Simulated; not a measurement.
# Zn: substituted relatives

What happens to the structure of Zn under Zn → Fe; Zn → Cu? Each swap replaces an element on all its sites; cell and atoms are relaxed again.

Method: DFT PBEsol, scalar-relativistic, plane waves, PAW.

1 further run of the same task is left out (set aside as unsound or not needed). Runs told in other sessions of the task aren't counted.

### Step 1. The structure to begin with

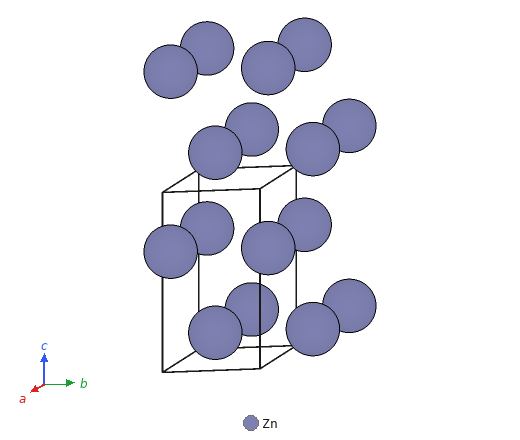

The starting structure, seen slightly off an axis (zinc blue). 2×2×2 cells are drawn.

As a file:

```xyz
2
Lattice="2.5927 0.0000 0.0000 -1.2964 2.2453 0.0000 0.0000 0.0000 4.8947" Properties=species:S:1:pos:R:3 pbc="T T T"
Zn    0.0000    1.4969    1.2237
Zn    1.2964    0.7484    3.6710
```

It is the result of an earlier relaxation at this level (volume 14.25 Å³/atom; gap on the mesh: none (metal)).

### Step 2. Swap Zn → Fe

Fe starts from the relaxed positions of Zn, with all lengths scaled by 1.054, a guess from tabulated radii. Atoms that may carry a moment start with parallel spins.

### Step 3. Probe: one point at the start (Fe)

File input.yaml:

```yaml
crystal:
  lattice:
    - [2.7328678215, 0.0, 0.0]
    - [-1.3664339107, 2.3667329586, 0.0]
    - [0.0, 0.0, 5.1593341462]
  atoms:
    - { symbol: Fe, position: [0.3333333333, 0.6666666667, 0.25], spin: 4.0 }
    - { symbol: Fe, position: [0.6666666667, 0.3333333333, 0.75], spin: 4.0 }
basis:
  ecutwfc: 420
kpoints:
  mp_grid: { grid: [6, 6, 4] }
hamiltonian:
  xc: pbesol
scf:
  occupations: { method: gaussian, width: 0.1 }
  lower_state_search: "off"
output:
  forces: true
  stress: true
  eigenvalues: true
  populations: true
magnetization:
  spin_polarized: true
```

Started as:

```sh
> dft run input.yaml --threads 1 --pin off --max-ram 2560MiB --backend cpu --events-out ev --progress --plain --runs-dir out
```

The program printed (excerpt; [...] marks lines left out):

```text
[...]
SCF converged after 9 iterations
Magnetization: 5.5278 μB (18.7639 up, 13.2361 down)
Absolute magnetization: 5.9043 μB (∫|ρ↑−ρ↓|, with the PAW one-centre terms)
Spin contamination: 0.1526 ħ² per cell (⟨S²⟩ above its minimum at these occupations)
Per-site moments (μB) at R_I (Å): [(2.8491850553074647, 1.1273079763677887), (2.8491850553074656, 1.1273079763677887)]
Free energy (F): -8895.836831 eV
[...]
E sigma→0 (E₀):  -8895.826891 eV
Entropy (-TS):   -0.019878 eV (-9.939 meV/atom)
Fermi energy:    11.649665 eV
[...]
--- Forces (eV/Å), atoms counted from 1 ---
  atom   1  Fe     0.00000000     0.00000000     0.00000000
  atom   2  Fe    -0.00000000    -0.00000000    -0.00000000
[...]
--- Stress (GPa, compression-positive) ---
      -29.499319      -0.000000      -0.000000
       -0.000000     -29.499319      -0.000000
       -0.000000      -0.000000     -32.167103
  P = ⅓ Tr σ = -30.3886 GPa (-303.886 kbar)
--- Band table (eV; the first three rows and the last of 42) ---
  k-point 0 ↑: bands = ["-76.5708", "-76.5650", "-42.8037", "-42.7454", "-42.6421", "-42.6421", "-42.6364", "-42.6364", "4.5823", "7.3694", "8.8929", "9.2957", "9.2957", "9.3880", "9.3880", "9.8014", "9.8014", "10.1473", "10.1473", "10.5123", "13.5034", "26.7830", "30.6690", "31.0193"]
[...]
--- Löwdin populations: 2 sites ---
  site symbol       q [e]    m [muB]
     0     Fe     15.7574     2.8718
     1     Fe     15.7574     2.8718
  spilling = 0.015164 (of n_electrons = 32.000000)
```

Wall time 1.2 s (1 thread of Intel Xeon 6975P-C (Granite Rapids), shared host); peak memory 0.34 GiB.

Per atom:

| atom | moment in the atom's sphere (μB) | Löwdin electrons |
| --- | --- | --- |
| Fe1 | 2.85 | 15.76 |
| Fe2 | 2.85 | 15.76 |

The Löwdin counts miss 0.49 of the 32 electrons, which the atomic orbitals do not span, so they are no charges.

From the probe: pressure -30.4 GPa, largest force 0.00 eV/Å, gap on this mesh none (metal). Stress or forces are large, so a loose relaxation on a coarse mesh comes first.

### Step 4. Coarse relaxation (Fe)

File input.yaml:

```yaml
crystal:
  lattice:
    - [2.7328678215, 0.0, 0.0]
    - [-1.3664339107, 2.3667329586, 0.0]
    - [0.0, 0.0, 5.1593341462]
  atoms:
    - { symbol: Fe, position: [0.3333333333, 0.6666666667, 0.25], spin: 3.13 }
    - { symbol: Fe, position: [0.6666666667, 0.3333333333, 0.75], spin: 3.13 }
basis:
  ecutwfc: 420
kpoints:
  mp_grid: { grid: [12, 12, 4] }
hamiltonian:
  xc: pbesol
scf:
  occupations: { method: gaussian, width: 0.1 }
output:
  forces: true
  stress: true
  eigenvalues: true
  populations: true
magnetization:
  spin_polarized: true
relax:
  adjacent_minimum: "off"
  f_tol: 0.05
  max_steps: 60
  cell: { stress_tol: 0.5 }
```

Started as:

```sh
> dft run input.yaml --threads 1 --pin off --max-ram 2560MiB --backend cpu --events-out ev --progress --plain --runs-dir out
```

The program printed:

```text
Warning: RAYON_NUM_THREADS=1 ignored (pool sized by the plan → 1); use --threads N
Engine: dft, x86_64-unknown-linux-gnu
Pseudopotentials: kind: paw
Pseudopotential: Fe, paw, valence charge 16, recommended cutoff 420 eV (normal), Fe.paw
Functional definition: PBEsol
  exchange = pbesol_x
  correlation = pbesol_c
Crystal: 2 atoms, lattice volume = 33.370 Å³
Basis set: ecut = 420 eV, 659 PW (Γ), exchange–correlation on 40×40×72 points (8 copies of the dense FFT grid, shifted against one another)
Bands: 24, of which v1, the nominal top of the filled ones, is band 16 counted from 1 (15 counted from 0)
Symmetry: 24 space group operations
Space group: P63/mmc (ITA 194), of the structure as read, at distance tolerance 3.2e-5 Å
Magnetic group: BNS 194.263 (UNI 1493), of the structure as read, at distance tolerance 3.2e-5 Å
k-points: 57 of 576
Non-local potential: Fe, projectors of the file, l = 0: 3, l = 1: 2, l = 2: 3, l = 3: 1
PAW form: soft (Blöchl's): semilocal exchange-correlation on the pseudo side does not see the compensation charge
PAW frozen core: Fe, regenerated for the run's functional, and the local potential with it (the file was generated under x = pbe(κ = 0.804, μ = 0.2195149727645171), c = pbe(β = 0.06672455060314922))
PAW one-centre angular grid: Fe, 590 points (default); XC on 64 Gauss nodes
Initial density: superposition of atomic densities (chi_scale 0.1, normalization cell)
Starting moments: Σ|m| = 6.26 μB on 2 of 2 sites
Initial wavefunctions: pseudopotential atomic-orbital guess
Functional: x = pbesol(κ = 0.804, μ = 0.12345679012345678), c = pbesol(β = 0.046)
iter 1 solved again at ethr=2.06e-3 eV; its pass at ethr=3.10e-3 eV (dr2=6.60e-1 eV) is discarded
SCF iter   1: F=—  HF=-8895.439121 eV  |F-HF|=—  |Δ(HF+E_count)|=         —  Δρ=4.77e-2 (↑1.16e-2 ↓4.77e-2)  dr2=6.60e-1  dr2_m=1.46e-1  M=5.954 μB ∫|m|=6.056 μB  β_m=0.30  ethr=2.06e-3  ⟨swp⟩=1.0  Hψ=13449  notcnv=0
Mixer restart at iter 1: flushing history
preconditioner: auto → Kerker (q_TF=auto, 2.709 Å⁻¹)  [metal: Δε(μ)=0.004 eV  Ē_g=7.553 eV  σ=0.100 eV  W_gap=0.02  n_scr=10 (ndim 8)  ℏωp=25.7 eV  f_vac=0.000  D(μ)=3.84/eV (n_scr^D=48)]
spin=Collinear: Kerker preconditioning applied to the charge; magnetization (m = ρ↑ − ρ↓) channel mixes plain (no charge-response kernel on spin).
SCF iter   2: F=—  HF=-8895.339578 eV  |F-HF|=—  |Δ(HF+E_count)|=   9.95e-2  Δρ=2.70e-2 (↑1.17e-2 ↓2.70e-2)  dr2=8.56e-2  dr2_m=1.04e-1  M=5.916 μB ∫|m|=6.060 μB  β_m=0.45  ethr=2.06e-3  ⟨swp⟩=2.5  Hψ=4169  notcnv=0
SCF iter   3: F=—  HF=-8895.655992 eV  |F-HF|=—  |Δ(HF+E_count)|=         —  Δρ=1.01e-2 (↑9.35e-3 ↓1.01e-2)  dr2=1.56e-2  dr2_m=2.25e-2  M=5.862 μB ∫|m|=6.065 μB  β_m=0.45  ethr=2.67e-4  ⟨swp⟩=2.3  Hψ=4395  notcnv=0  defer=5
Mixer restart at iter 3: flushing history
SCF iter   4: F=—  HF=-8895.753684 eV  |F-HF|=—  |Δ(HF+E_count)|=   9.77e-2  Δρ=7.28e-3 (↑7.28e-3 ↓6.01e-3)  dr2=1.43e-2  dr2_m=8.88e-3  M=5.856 μB ∫|m|=6.074 μB  β_m=0.72  ethr=4.89e-5  ⟨swp⟩=2.4  Hψ=4541  notcnv=0  defer=95
SCF iter   5: F=—  HF=-8895.828397 eV  |F-HF|=—  |Δ(HF+E_count)|=   7.47e-2  Δρ=2.03e-3 (↑2.03e-3 ↓1.78e-3)  dr2=1.95e-3  dr2_m=4.10e-4  M=5.823 μB ∫|m|=6.071 μB  β_m=0.79  ethr=4.47e-5  ⟨swp⟩=2.0  Hψ=5148  notcnv=0  defer=129
SCF iter   6: F=—  HF=-8895.827462 eV  |F-HF|=—  |Δ(HF+E_count)|=   9.34e-4  Δρ=1.93e-3 (↑1.93e-3 ↓1.51e-3)  dr2=3.47e-3  dr2_m=5.85e-5  M=5.822 μB ∫|m|=6.072 μB  β_m=0.74  ethr=6.10e-6  ⟨swp⟩=2.0  Hψ=5141  notcnv=0  defer=152
SCF iter   7: F=—  HF=-8895.827069 eV  |F-HF|=—  |Δ(HF+E_count)|=   3.93e-4  Δρ=8.15e-4 (↑5.90e-4 ↓8.15e-4)  dr2=2.95e-4  dr2_m=1.06e-5  M=5.821 μB ∫|m|=6.073 μB  β_m=0.80  ethr=6.10e-6  ⟨swp⟩=2.6  Hψ=4673  notcnv=0  defer=131
SCF iter   8: F=—  HF=-8895.827040 eV  |F-HF|=—  |Δ(HF+E_count)|=   2.97e-5  Δρ=4.18e-4 (↑4.18e-4 ↓2.95e-4)  dr2=9.41e-5  dr2_m=2.23e-6  M=5.821 μB ∫|m|=6.074 μB  β_m=0.90  ethr=9.23e-7  ⟨swp⟩=1.5  Hψ=3573  notcnv=0  defer=131
SCF iter   9: F=—  HF=-8895.827049 eV  |F-HF|=—  |Δ(HF+E_count)|=   9.80e-6  Δρ=6.19e-5 (↑6.19e-5 ↓5.60e-5)  dr2=8.77e-7  dr2_m=7.16e-7  M=5.822 μB ∫|m|=6.074 μB  β_m=0.95  ethr=2.94e-7  ⟨swp⟩=2.1  Hψ=3689  notcnv=0  defer=132
SCF iter  10: F=—  HF=-8895.827050 eV  |F-HF|=—  |Δ(HF+E_count)|=   3.07e-7  Δρ=1.37e-5 (↑1.29e-5 ↓1.37e-5)  dr2=1.65e-8  dr2_m=4.50e-8  M=5.822 μB ∫|m|=6.074 μB  β_m=0.96  ethr=2.74e-9  ⟨swp⟩=2.2  Hψ=4462  notcnv=0  defer=132
SCF iter  11: F=-8895.827050 eV  HF=-8895.827050 eV  |F-HF|=3.71e-9  |Δ(HF+E_count)|=   8.96e-9  Δρ=5.76e-6 (↑2.15e-6 ↓5.76e-6)  dr2=8.43e-9  dr2_m=3.34e-9  M=5.822 μB ∫|m|=6.074 μB  ethr=5.14e-11  ⟨swp⟩=4.4  Hψ=9259  notcnv=0
SCF 1 converged in 11 iterations: F = -8895.827050 eV  dr2 = 8.43e-9
relax step   1: F+E_penalty+E_count = -8895.82704964 eV  Δ(F+E_penalty+E_count) = +0.000e0 eV  max|allowed force component| = 2.313e-17 eV/Å  Δτ_max = 0.0000 Å  P = -28.649 GPa  Ω = 33.370 Å³  (11 SCF iters, dr2 threshold 1.00e-7 eV, accepted)
[... from here on, the SCF cycles and remarks between the steps are left out ...]
relax step   2: F+E_penalty+E_count = -8896.49561415 eV  Δ(F+E_penalty+E_count) = -6.686e-1 eV  max|allowed force component| = 2.776e-17 eV/Å  Δτ_max = 0.0000 Å  P = -26.120 GPa  Ω = 29.558 Å³  energy of the carried Pulay correction = +1.193e-3 eV  (10 SCF iters, dr2 threshold 2.00e-7 eV, accepted)
relax step   3: F+E_penalty+E_count = -8896.97162938 eV  Δ(F+E_penalty+E_count) = -4.760e-1 eV  max|allowed force component| = 5.204e-18 eV/Å  Δτ_max = 0.0000 Å  P = -18.820 GPa  Ω = 26.313 Å³  energy of the carried Pulay correction = +2.329e-3 eV  (9 SCF iters, dr2 threshold 2.00e-7 eV, accepted)
relax step   4: F+E_penalty+E_count = -8897.22075887 eV  Δ(F+E_penalty+E_count) = -2.491e-1 eV  max|allowed force component| = 2.024e-18 eV/Å  Δτ_max = 0.0000 Å  P = -6.357 GPa  Ω = 23.436 Å³  energy of the carried Pulay correction = +3.442e-3 eV  (10 SCF iters, dr2 threshold 2.00e-7 eV, accepted)
relax step   5: F+E_penalty+E_count = -8897.27149457 eV  Δ(F+E_penalty+E_count) = -5.074e-2 eV  max|allowed force component| = 5.551e-17 eV/Å  Δτ_max = 0.0000 Å  P = -11.190 GPa  Ω = 22.338 Å³  energy of the carried Pulay correction = +3.898e-3 eV  (12 SCF iters, dr2 threshold 2.00e-7 eV, accepted)
relax step   6: F+E_penalty+E_count = -8897.53273199 eV  Δ(F+E_penalty+E_count) = -2.612e-1 eV  max|allowed force component| = 8.038e-17 eV/Å  Δτ_max = 0.0000 Å  P = +11.100 GPa  Ω = 19.164 Å³  energy of the carried Pulay correction = +5.334e-3 eV  (11 SCF iters, dr2 threshold 2.00e-7 eV, accepted)
relax step   7: F+E_penalty+E_count = -8897.67178928 eV  Δ(F+E_penalty+E_count) = -1.391e-1 eV  max|allowed force component| = 4.048e-17 eV/Å  Δτ_max = 0.0000 Å  P = +22.931 GPa  Ω = 18.460 Å³  energy of the carried Pulay correction = +5.650e-3 eV  (10 SCF iters, dr2 threshold 2.00e-7 eV, accepted)
relax step   8: F+E_penalty+E_count = -8897.68719023 eV  Δ(F+E_penalty+E_count) = -1.540e-2 eV  max|allowed force component| = 6.476e-17 eV/Å  Δτ_max = 0.0000 Å  P = -17.329 GPa  Ω = 20.884 Å³  energy of the carried Pulay correction = +4.493e-3 eV  (12 SCF iters, dr2 threshold 2.00e-7 eV, accepted)
relax step   9: F+E_penalty+E_count = -8897.75662695 eV  Δ(F+E_penalty+E_count) = -6.944e-2 eV  max|allowed force component| = 4.857e-17 eV/Å  Δτ_max = 0.0000 Å  P = -0.255 GPa  Ω = 19.659 Å³  energy of the carried Pulay correction = +5.057e-3 eV  (10 SCF iters, dr2 threshold 2.00e-7 eV, accepted)
relax step  10: F+E_penalty+E_count = -8897.76271781 eV  Δ(F+E_penalty+E_count) = -6.091e-3 eV  max|allowed force component| = 2.776e-17 eV/Å  Δτ_max = 0.0000 Å  P = +0.518 GPa  Ω = 19.598 Å³  energy of the carried Pulay correction = +5.091e-3 eV  (7 SCF iters, dr2 threshold 2.00e-7 eV, accepted)
relax step  11: F+E_penalty+E_count = -8897.76287212 eV  Δ(F+E_penalty+E_count) = -1.543e-4 eV  max|allowed force component| = 3.238e-17 eV/Å  Δτ_max = 0.0000 Å  P = -0.050 GPa  Ω = 19.631 Å³  energy of the carried Pulay correction = +5.076e-3 eV  (7 SCF iters, dr2 threshold 2.00e-7 eV, accepted)
relax step  12: F+E_penalty+E_count = -8897.75864078 eV  Δ(F+E_penalty+E_count) = +4.231e-3 eV  max|allowed force component| = 5.782e-17 eV/Å  Δτ_max = 0.0000 Å  P = -0.051 GPa  Ω = 19.631 Å³  stress off target by 5.41e-2 GPa  SCF on the basis re-selected at this cell (its energy is not comparable with the rows above)  (8 SCF iters)
basis re-selected at this cell: Δ(F+E_penalty+E_count) = +4.231e-3 eV, ΔP = -0.001 GPa vs the last step (what re-selecting the basis moved, of the pressure what is left beyond the Pulay correction that the steps carried, after the strain that the cell walked since its last selection, with what the two solves' SCF thresholds leave and, on support functions, any second-order correction that the steps lacked; it is no measure of the basis error at this ecutwfc). The dense FFT grid was sized anew with the basis: this SCF ran on 18×18×27 points, the steps before it on 20×20×36, so part of this shift can come from that change (see relax.cell in the input reference). This SCF's stress stands 5.41e-2 GPa from its target on what of the cell is left free (relax.cell.stress_tol is 5.00e-1 GPa) and its largest allowed force component is 5.78e-17 eV/Å (relax.f_tol is 5.00e-2 eV/Å): within both
SCF converged after 8 iterations
Magnetization: 0.0000 μB (16.0000 up, 16.0000 down)
Absolute magnetization: 0.0000 μB (∫|ρ↑−ρ↓|, with the PAW one-centre terms)
Spin contamination: 0.0000 ħ² per cell (⟨S²⟩ above its minimum at these occupations)
Per-site moments (μB) at R_I (Å): [(6.21305940917723e-9, 0.9808500770133305), (6.213059258087939e-9, 0.9808500770133305)]
Free energy (F): -8897.758641 eV
Harris-Foulkes:  -8897.758641 eV  (|F-HF|=2.07e-10)
Internal energy: -8897.751710 eV  (E = F + TS)
E sigma→0 (E₀):  -8897.755176 eV
Entropy (-TS):   -0.006930 eV (-3.465 meV/atom)
Fermi energy:    21.895166 eV
--- Per-component energies (eV) ---
  E_band       = -327.856816
  E_kinetic    = 713.592095
  E_local      = -3756.260851  (includes V_loc(G=0)·N_el)
  E_nonlocal   = 427.820128
  E_hartree    = 1590.942632
  E_xc         = -238.752435
  E_vxc        = -308.890416  (∫ρ·V_xc dr)
  E_paw        = -2663.735038  (= ΣΔE_a)
  E_vpaw       = -586.003612  (= ΣTr[D̂ρ^β])
  E_aug_tail   = 0.001829  (compensation charges beyond the density's cutoff)
  E_ewald      = -4971.718473
  E_core_change = 0.358403  (= ΣΔE_core)
  E_smearing   = -0.006930  (= −TS)
  E_closure    = -0.000000  (closes the sum)
  Σ components = -8897.758641   (vs F -8897.758641, Δ=0.00e0)
--- Forces (eV/Å), atoms counted from 1 ---
  atom   1  Fe    -0.00000000    -0.00000000    -0.00000000
  atom   2  Fe     0.00000000     0.00000000     0.00000000
  max |Σ_I F_I| component: 4.63e-18 eV/Å
--- Stress (GPa, compression-positive) ---
       -0.054081      -0.000000      -0.000000
       -0.000000      -0.054081      -0.000000
       -0.000000      -0.000000      -0.044176
  P = ⅓ Tr σ = -0.0508 GPa (-0.508 kbar)
--- Band table (eV; the first three rows and the last of 114) ---
  k-point 0 ↑: bands = ["-65.1577", "-64.9973", "-31.6785", "-31.0425", "-31.0425", "-30.9313", "-30.9313", "-30.9255", "12.5991", "16.6359", "20.1110", "20.1110", "20.2481", "20.6135", "20.6135", "20.9719", "20.9719", "22.3242", "22.6419", "22.6419", "30.9890", "43.4478", "47.1021", "47.8516"]
  k-point 1 ↑: bands = ["-65.1343", "-65.0208", "-31.5713", "-31.0389", "-31.0262", "-31.0262", "-30.9476", "-30.9476", "13.3104", "16.4730", "19.9313", "19.9313", "19.9994", "20.3589", "20.3589", "20.6955", "21.4878", "21.4878", "22.6032", "22.6032", "33.9010", "42.9589", "45.7486", "45.8174"]
  k-point 2 ↑: bands = ["-65.0776", "-65.0776", "-31.3083", "-31.3083", "-30.9869", "-30.9869", "-30.9869", "-30.9869", "15.1099", "15.1099", "19.6547", "19.6547", "19.9852", "19.9852", "19.9852", "19.9852", "22.2265", "22.2265", "22.2265", "22.2265", "39.2982", "39.2982", "44.3802", "44.3802"]
  k-point 56 ↓: bands = ["-64.9852", "-64.9852", "-31.5028", "-31.5028", "-31.3202", "-31.3202", "-31.0447", "-31.0447", "18.3201", "18.3201", "18.3517", "18.3517", "19.5027", "19.5027", "21.1250", "21.1250", "22.6727", "22.6727", "29.0752", "29.0752", "30.8834", "30.8834", "33.6921", "33.6921"]
--- Relaxed structure (11 steps of the walk, 11 accepted, 1 SCFs on fresh bases) ---
  F+E_penalty+E_count = -8897.75864078 eV   max|allowed force component| = 5.782e-17 eV/Å   (the final SCF, on the basis selected at the relaxed cell)
  cell:  # Å, volume = 19.6311 Å³
    - [2.4296608224757943, -2.566468040463847e-11, -1.8542319835054186e-17]
    - [-1.2148304112156707, 2.1041479948566635, 9.271159917357468e-18]
    - [-3.5005726629811757e-17, -1.2602647673629456e-33, 3.8399320946598596]
  atoms:
    - { symbol: Fe, position: [0.33333333333333326, 0.6666666666666665, 0.24999999999999994] }
    - { symbol: Fe, position: [0.6666666666666666, 0.33333333333333326, 0.7499999999999999] }
--- Löwdin populations: 2 sites ---
  site symbol       q [e]    m [muB]
     0     Fe     15.8138     0.0000
     1     Fe     15.8138     0.0000
  spilling = 0.011638 (of n_electrons = 32.000000)
```

Run time: 38 s. Hardware: 1 thread of Intel Xeon 6975P-C (Granite Rapids), shared host; peak memory 0.42 GiB.

Relaxation path:

| step | energy from step 1 (eV/cell) | largest force component (eV/Å) | pressure (GPa) | volume (Å³) |
| --- | --- | --- | --- | --- |
| 1 | 0.0000 | 0.0000 | -28.65 | 33.37 |
| 2 | -0.6686 | 0.0000 | -26.12 | 29.56 |
| 3 | -1.1446 | 0.0000 | -18.82 | 26.31 |
| 4 | -1.3937 | 0.0000 | -6.36 | 23.44 |
| 5 | -1.4444 | 0.0000 | -11.19 | 22.34 |
| 6 | -1.7057 | 0.0000 | 11.10 | 19.16 |
| 7 | -1.8447 | 0.0000 | 22.93 | 18.46 |
| 8 | -1.8601 | 0.0000 | -17.33 | 20.88 |
| 9 | -1.9296 | 0.0000 | -0.26 | 19.66 |
| 10 | -1.9357 | 0.0000 | 0.52 | 19.60 |
| 11 | -1.9358 | 0.0000 | -0.05 | 19.63 |
| 12 | -1.9316 | 0.0000 | -0.05 | 19.63 |

Step 1 is the start. Step 12 repeats the geometry before it on a plane-wave basis chosen anew for that cell, so its energy need not be comparable with the rows above.

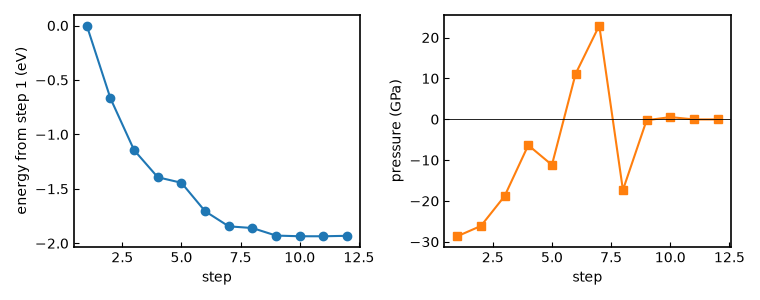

Energy and pressure along the relaxation.

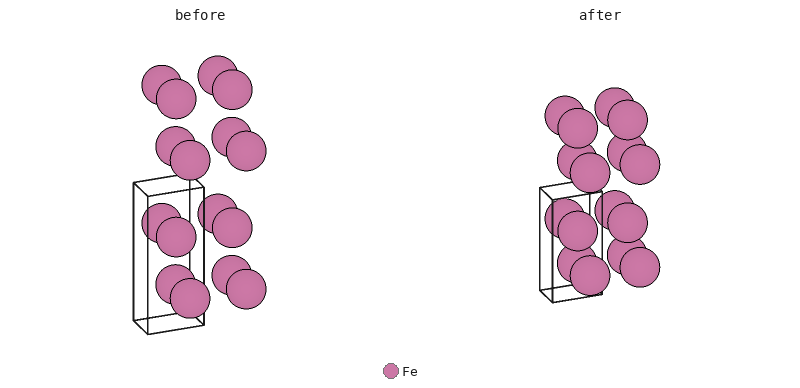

Before and after, at one scale.

|  | before | after | change |
| --- | --- | --- | --- |
| a (Å) | 2.733 | 2.430 | -11.1 % |
| b (Å) | 2.733 | 2.430 | -11.1 % |
| c (Å) | 5.159 | 3.840 | -25.6 % |
| volume (Å³/atom) | 16.69 | 9.82 | -41.2 % |
| shortest distance (Å) | 2.733 | 2.378 | -13.0 % |
| space group (0.01 Å) | P6_3/mmc | P6_3/mmc | same |

The run keeps the 24 symmetry operations of the start, so it could not have lowered the symmetry.

Per atom:

| atom | Löwdin electrons |
| --- | --- |
| Fe1 | 15.81 |
| Fe2 | 15.81 |

The Löwdin counts miss 0.37 of the 32 electrons, which the atomic orbitals do not span, so they are no charges.

(Part 1 of 3 ends here.)
